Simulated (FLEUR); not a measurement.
# A series of single points on MoPd

System: MoPd (2 atoms in the cell).
Method: Kohn-Sham DFT of a periodic cell, WC, all-electron, no spin polarisation (FLEUR MaX-R8.1 (later development tree)).

The 5 runs differ only in the geometry, by an even scaling of the cell at fixed fractional positions. The structure derives from a Materials Project entry.

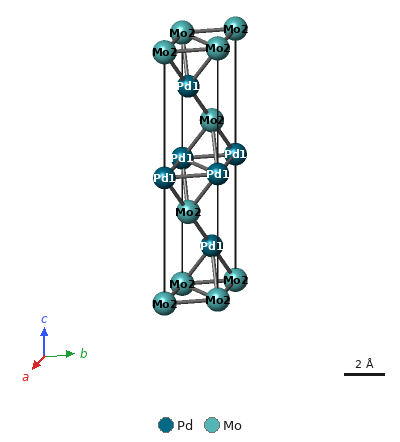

Figure 1. The structure of run 3 (ball-and-stick view of the cell 3 times as large as that of the calculation, set on its symmetry axes, seen at an oblique angle; atoms are numbered from 1 in the order of the input). An atom can appear more than once, as a periodic image.

## Input of run 3
```
<?xml version="1.0" encoding="UTF-8" standalone="no"?>
<fleurInput fleurInputVersion="0.39">
   <comment>
      MoPd                                                                                                
   </comment>
   <calculationSetup>
      <cutoffs Kmax="4.15" Gmax="12.9" GmaxXC="12.9" numbands="0"/>
      <scfLoop itmax="60" minDistance="0.00001" maxIterBroyd="15" imix="Anderson" alpha="0.05" precondParam="0.0" spinf="2.0" sdNocoIR="T"/>
      <coreElectrons ctail="T" frcor="F" kcrel="0" coretail_lmax="0"/>
      <xcFunctional name="wc" relativisticCorrections="F"/>
      <magnetism jspins="1"/>
      <soc l_soc="F" theta="0.0" phi="0.0" spav="F"/>
      <expertModes spex="0" secvar="F"/>
      <geometryOptimization l_f="F" forcealpha="1.0" forcemix="BFGS" epsdisp="0.00001" epsforce="0.00001"/>
      <ldaU l_linMix="F" mixParam="0.05" spinf="1.0"/>
   </calculationSetup>
   <cell>
      <bzIntegration valenceElectrons="32.0" mode="hist" fermiSmearingEnergy="0.00183747">
         <kPointListSelection listName="default-1"/>
         <!-- k-points included here -->
         <xi:include xmlns:xi="http://www.w3.org/2001/XInclude" href="kpts.xml"> </xi:include>
      </bzIntegration>
      <!-- symmetry operations included here -->
      <xi:include xmlns:xi="http://www.w3.org/2001/XInclude" href="sym.xml"> </xi:include>
      <bulkLattice scale="1.0000000000">
         <bravaisMatrix>
            <row-1>    2.6223124085656075     1.5139927749759650     8.7773454429579765</row-1>
            <row-2>   -2.6223124085656075     1.5139927749759650     8.7773454429579765</row-2>
            <row-3>    0.0000000000000000    -3.0279855499519299     8.7773454429579765</row-3>
         </bravaisMatrix>
      </bulkLattice>
   </cell>
   <atomSpecies>
      <species name="Palladium (Pd)" element="Pd" atomicNumber="46">
         <mtSphere radius="2.36" gridPoints="803" logIncrement="0.016"/>
         <atomicCutoffs lmax="10" lnonsphr="10"/>
         <electronConfig flipSpins="F">
            <coreConfig>(1s1/2) (2s1/2) (2p1/2) (2p3/2) (3s1/2) (3p1/2) (3p3/2) (3d3/2) (3d5/2)</coreConfig>
            <valenceConfig>(4s1/2) (4p1/2) (4p3/2) (5s1/2) (4d3/2) (4d5/2)</valenceConfig>
            <stateOccupation state="(5s1/2)" spinUp="0.500000" spinDown="0.500000"/>
            <stateOccupation state="(4d3/2)" spinUp="1.800000" spinDown="1.800000"/>
            <stateOccupation state="(4d5/2)" spinUp="2.700000" spinDown="2.700000"/>
         </electronConfig>
         <energyParameters s="5" p="5" d="4" f="4"/>
         <lo type="SCLO" l="0" n="4" eDeriv="0"/>
         <lo type="SCLO" l="1" n="4" eDeriv="0"/>
         <lo type="SCLO" l="1" n="4" eDeriv="1"/>
         <lo type="SCLO" l="2" n="4" eDeriv="2"/>
         <lo type="SCLO" l="3" n="4" eDeriv="2"/>
      </species>
      <species name="Molybdenum (Mo)" element="Mo" atomicNumber="42">
         <mtSphere radius="2.36" gridPoints="803" logIncrement="0.016"/>
         <atomicCutoffs lmax="10" lnonsphr="10"/>
         <electronConfig flipSpins="F">
            <coreConfig>(1s1/2) (2s1/2) (2p1/2) (2p3/2) (3s1/2) (3p1/2) (3p3/2) (3d3/2) (3d5/2)</coreConfig>
            <valenceConfig>(4s1/2) (4p1/2) (4p3/2) (5s1/2) (4d3/2) (4d5/2)</valenceConfig>
            <stateOccupation state="(5s1/2)" spinUp="0.500000" spinDown="0.500000"/>
            <stateOccupation state="(4d3/2)" spinUp="1.000000" spinDown="1.000000"/>
            <stateOccupation state="(4d5/2)" spinUp="1.500000" spinDown="1.500000"/>
         </electronConfig>
         <energyParameters s="5" p="5" d="4" f="4"/>
         <lo type="SCLO" l="0" n="4" eDeriv="0"/>
         <lo type="SCLO" l="1" n="4" eDeriv="0"/>
         <lo type="SCLO" l="1" n="4" eDeriv="1"/>
         <lo type="SCLO" l="2" n="4" eDeriv="2"/>
         <lo type="SCLO" l="3" n="4" eDeriv="2"/>
      </species>
   </atomSpecies>
   <atomGroups>
      <atomGroup species="Palladium (Pd)">
         <relPos label="                   1">1.000/2.000 1.000/2.000 1.000/2.000</relPos>
         <force calculate="T" relaxXYZ="TTT"/>
      </atomGroup>
      <atomGroup species="Molybdenum (Mo)">
         <relPos label="                   2">.0000000000 .0000000000 .0000000000</relPos>
         <force calculate="T" relaxXYZ="TTT"/>
      </atomGroup>
   </atomGroups>
   <output dos="F" band="F" slice="F">
      <checks vchk="F" cdinf="F"/>
      <bandDOS minEnergy="-.5*Htr" maxEnergy="0.5*Htr" sigma="0.015" storeEVData="T"/>
      <vacuumDOS vacdos="F" integ="F" star="F" nstars="0" locx1="0.0" locy1="0.0" locx2="0.0" locy2="0.0" nstm="0" tworkf="0.0"/>
      <unfoldingBand unfoldBand="F" supercellX="1" supercellY="1" supercellZ="1"/>
      <plotting iplot="0" polar="F">
         <plot TwoD="T" vec1="  1.0  0.0  0.0" vec2="  0.0  1.0  0.0" vec3="  0.0  0.0  1.0" zero="  0.0  0.0  0.0" file="plot"/>
      </plotting>
      <chargeDensitySlicing numkpt="0" minEigenval="0.0" maxEigenval="0.0" nnne="0" pallst="F"/>
      <specialOutput eonly="F"/>
      <moessbauerParams electricFieldGradient="T" isomerShift="T" coreHyperfine="T" valenceHyperfine="T"/>
      <magneticCircularDichroism mcd="F" energyLo="-10.0" energyUp="0.0"/>
   </output>
  <!-- We include the file relax.xml here to enable relaxations (see documentation) -->
  <xi:include xmlns:xi="http://www.w3.org/2001/XInclude" href="relax.xml"> <xi:fallback/> </xi:include>
</fleurInput>
```

Command:
```bash
inpgen -f crystal.txt -profile fastHighL; fleur_MPI
```

Run 2 has the same physical settings and fractional positions; its lattice vectors (Å) are:
```
   1.368913    0.790343    4.581996
  -1.368913    0.790343    4.581996
   0.000000   -1.580685    4.581996
```

## Results, with one run withheld

```tsv
run	volume per atom (Å³)	free energy per atom, from the lowest run given (meV)
1	14.562	0.00
2	14.872	?
3	15.492	9.04
4	16.111	56.52
5	16.421	90.05
```

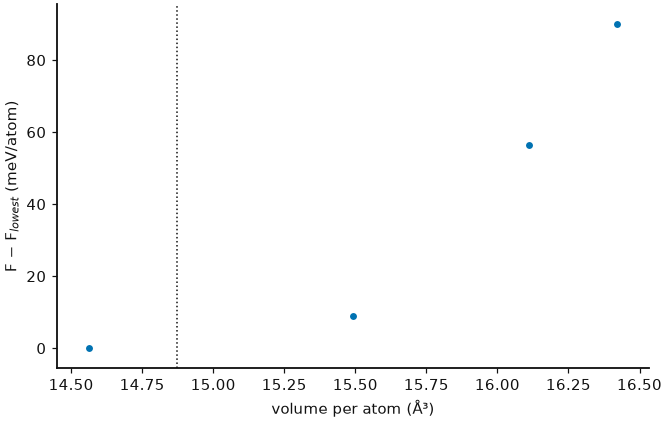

Figure 2. Free energy per atom of the runs given; the dotted line marks run 2.

Estimate the energy of run 2 from the others.

A quadratic polynomial in V^(−2/3) (the Birch–Murnaghan form), fitted to the 4 runs given, misses them by at most 0.12 meV per atom. With x = V^(−2/3) − 0.16004 Å⁻², it reads F = 16.438 − 9192.2 x + 9.2011e+05 x² (meV per atom). At run 2 it gives −6.43 meV per atom, and the run itself gives −6.68. The fit has its minimum at 14.915 Å³ per atom, where V d²F/dV² gives 239 GPa. Cell shape and fractional positions are held, so this is the stiffness under even scaling; the relaxed bulk modulus wasn't computed.

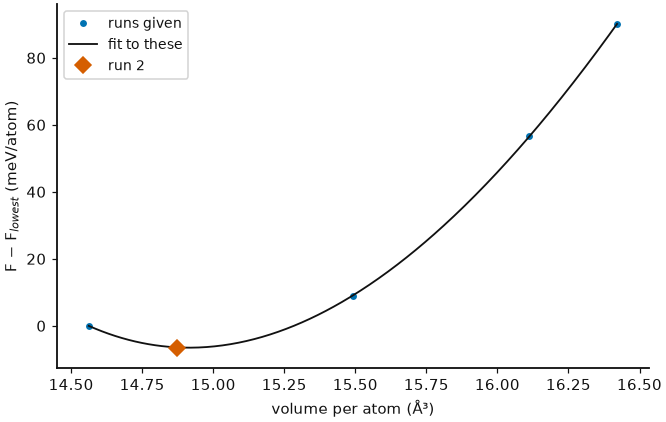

Figure 3. The fit and the withheld run.

## Output (run 2)
```
Welcome to FLEUR        (www.flapw.de)
      MaX-Release 8.1          (www.max-centre.eu)

 ========== k-point set info ==========
 Selected k-point list: default-1
 k-point list type: mesh
 11 x 11 x 11
 Number of k points: 146

 ------------Calculation Setup---------------------------
 Number of MPI-tasks      :            1
 Number of PE/node        :            1
 Number of OMP-threads    :            1
 Most efficient MPI parallelization for:
           1           2          73         146
 Additional eigenvalue parallelization possible
 Number of basis functions:          323
 Approximate size of matrices (H+S) per k-point:         0.002 GB
 --------------------------------------------------------

 Iteration:     1   Distance:      17.38647833 me/bohr^3

 Iteration:     2   Distance:      14.99050315 me/bohr^3

 Iteration:     3   Distance:       8.31039047 me/bohr^3

 Iteration:     4   Distance:       4.73337098 me/bohr^3

 Iteration:     5   Distance:       3.74759290 me/bohr^3

 Iteration:     6   Distance:       1.05392835 me/bohr^3

 Iteration:     7   Distance:       2.37645323 me/bohr^3

 Iteration:     8   Distance:       0.23300862 me/bohr^3

 Iteration:     9   Distance:       0.14438780 me/bohr^3

 Iteration:    10   Distance:       0.03136042 me/bohr^3

 Iteration:    11   Distance:       0.02614960 me/bohr^3

 Iteration:    12   Distance:       0.00611337 me/bohr^3

 Iteration:    13   Distance:       0.00065680 me/bohr^3

 Iteration:    14   Distance:       0.00059913 me/bohr^3

 Iteration:    15   Distance:       0.00011099 me/bohr^3

 Iteration:    16   Distance:       0.00007473 me/bohr^3

 Iteration:    17   Distance:       0.00005111 me/bohr^3

 Iteration:    18   Distance:       0.00001753 me/bohr^3

 Iteration:    19   Distance:       0.00000459 me/bohr^3

 ********************************************************************
 Run finished successfully
 Stop message:
   all done
 ********************************************************************
```

Timing: 5 timed runs behind this (WC equation of state; inputs of 2 atoms) needed 2.3 to 2.6 min of wall time each (median 2.5 min), on one thread of Arm Neoverse V1. The hosts were shared with other jobs, which can slow a run.
